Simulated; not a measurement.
**MnS (F-43m): convergence test of the k-point mesh in Python**

How fine a k-point mesh does MnS (F-43m) need? Aim: a convergence test of the k-point mesh, for MnS (F-43m), run from a script.

Computed with an electronic-structure code through its Python package. Level of theory: DFT LDA, plane waves, PAW.

## Step 1: The structure

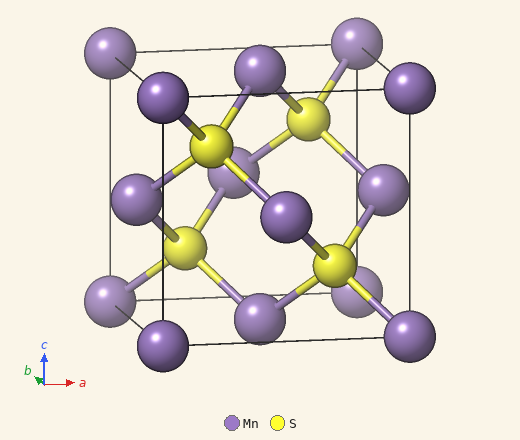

The structure that the script starts from, seen slightly off an axis (manganese light purple, sulfur yellow). The cell is the conventional one. Atoms on cell faces are repeated.

No structure file is read: the coordinates are typed or built in the script.

## Step 2: The code

Input file kconv.py:

```python
'''Convergence of MnS with the k-point mesh.'''

import logging
import sys
import warnings

import dft as az
from tabulate import tabulate

logging.basicConfig(stream=sys.stdout, format='%(levelname)s %(message)s')
logger = logging.getLogger('dft_job')
logger.setLevel(logging.INFO)

warnings.simplefilter('ignore', az.DeckWarning)

xtal = (
    az.Lattice.from_parameters(3.959798, 3.959798, 3.959798, alpha=60.0, beta=60.0, gamma=60.0)
    .atom('Mn', [0.0, 0.0, 0.0])
    .atom('S', [0.25, 0.25, 0.25])
    .moments(Mn=4)
)

model = (
    xtal.calculation()
    .functional(az.Functional.LDA)
    .occupations('cold', width=0.1)
    .spin('collinear')
)

rows = []
for value in [(2, 2, 2), (3, 3, 3), (4, 4, 4), (6, 6, 6), (7, 7, 7), (9, 9, 9)]:
    report = model.kpoints(mesh=value).run(threads=1, pin='off').report
    rows.append((value, report['free_energy_ev'] / len(report['lattice']['sites']), report['n_iterations'], report['magnetization_mub'], report['n_kpoints']))

print(tabulate(rows, headers=['mesh', 'F/atom (eV)', 'iterations', 'moment (muB)', 'k-points'], floatfmt='.4f', tablefmt='grid'))

# the last row is the reference
for row in rows[:-1]:
    shift = 1000 * (row[1] - rows[-1][1])
    logger.info(f'{row[0]}: {shift:+.2f} meV/atom' + ('  (within 2 meV)' if abs(shift) < 2 else ''))
```

## Step 3: What the engine is handed

The engine receives this input (first run):

```yaml
crystal:
  lattice:
    a: 3.959798
    b: 3.959798
    c: 3.959798
    alpha: 60.0
    beta: 60.0
    gamma: 60.0
  atoms:
    - { symbol: Mn, position: [0.0, 0.0, 0.0] }
    - { symbol: S, position: [0.25, 0.25, 0.25] }
kpoints:
  mp_grid:
    grid: [2, 2, 2]
hamiltonian:
  xc: lda
magnetization:
  spin_polarized: true
  per_species:
    Mn: 4.0
scf:
  occupations:
    method: cold
    width: 0.1
```

## Step 4: Running it

On the command line:

```console
$ python kconv.py
```

Standard output:

```text
+-----------+---------------+--------------+----------------+------------+
| mesh      |   F/atom (eV) |   iterations |   moment (muB) |   k-points |
+===========+===============+==============+================+============+
| (2, 2, 2) |    -2355.3220 |           10 |         4.2500 |          3 |
+-----------+---------------+--------------+----------------+------------+
| (3, 3, 3) |    -2355.4626 |           11 |         4.7799 |          4 |
+-----------+---------------+--------------+----------------+------------+
| (4, 4, 4) |    -2355.4888 |           13 |         4.6963 |          8 |
+-----------+---------------+--------------+----------------+------------+
| (6, 6, 6) |    -2355.4972 |           12 |         4.7305 |         16 |
+-----------+---------------+--------------+----------------+------------+
| (7, 7, 7) |    -2355.4960 |           13 |         4.7897 |         20 |
+-----------+---------------+--------------+----------------+------------+
| (9, 9, 9) |    -2355.4944 |           12 |         4.7762 |         35 |
+-----------+---------------+--------------+----------------+------------+
INFO (2, 2, 2): +172.34 meV/atom
INFO (3, 3, 3): +31.75 meV/atom
INFO (4, 4, 4): +5.53 meV/atom
INFO (6, 6, 6): -2.86 meV/atom
INFO (7, 7, 7): -1.64 meV/atom  (within 2 meV)
```

It took 18 s on 1 thread of Arm Neoverse V1, shared host; peak memory 0.4 GiB.

## Step 5: Inputs of later runs

The engine's inputs for some of the other runs:

Run 4, against run 1:

```diff
@@ -14 +14 @@
-    grid: [2, 2, 2]
+    grid: [6, 6, 6]
```

Run 5, against run 1:

```diff
@@ -14 +14 @@
-    grid: [2, 2, 2]
+    grid: [7, 7, 7]
```

Run 6, against run 1:

```diff
@@ -14 +14 @@
-    grid: [2, 2, 2]
+    grid: [9, 9, 9]
```

Lines on the test bed's own set-up are left out of the output.

## Step 6: The engine's runs

The 6 runs, in the order started:

| run | k mesh | energy from run 6 (meV/atom) | moment (μB/cell) | SCF cycles | CPU time (s) |
| --- | --- | --- | --- | --- | --- |
| 1 | [2, 2, 2] | 172.34 | 4.25 | 10 | 0.96 |
| 2 | [3, 3, 3] | 31.75 | 4.78 | 11 | 1.1 |
| 3 | [4, 4, 4] | 5.53 | 4.70 | 13 | 2 |
| 4 | [6, 6, 6] | -2.86 | 4.73 | 12 | 3 |
| 5 | [7, 7, 7] | -1.64 | 4.79 | 13 | 3.9 |
| 6 | [9, 9, 9] | 0.00 | 4.78 | 12 | 6.2 |

Energies are free energies F = E - TS of the smeared occupations. 

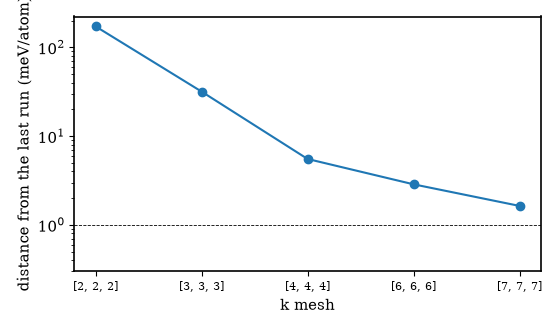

How far each run lies from the last one; the dashed line marks 1 meV/atom.

## Step 7: Results

```
                              quantity           value
                         runs compared               6
       last run but one, from the last  -1.64 meV/atom
within 5 meV/atom of the last run from       [6, 6, 6]
```

From 7×7×7 on it stays within 2 meV an atom of the value at 9×9×9; the first row (2×2×2) is off by 172.3 meV and the last but one by 1.64 meV. This holds for F at a smearing of 0.1 eV; a narrower one needs a denser mesh. It goes up and down, since the sum over k-points isn't variational. The overall sign of a collinear moment is arbitrary, and semilocal functionals can give small moments to compounds that are paramagnetic. With one magnetic atom the cell can hold only ferromagnetic order. Without a Hubbard U or exact exchange, semilocal functionals often make such 3d compounds metallic or too weakly gapped. Shifts are counted from the finest mesh, which is itself no proven limit.
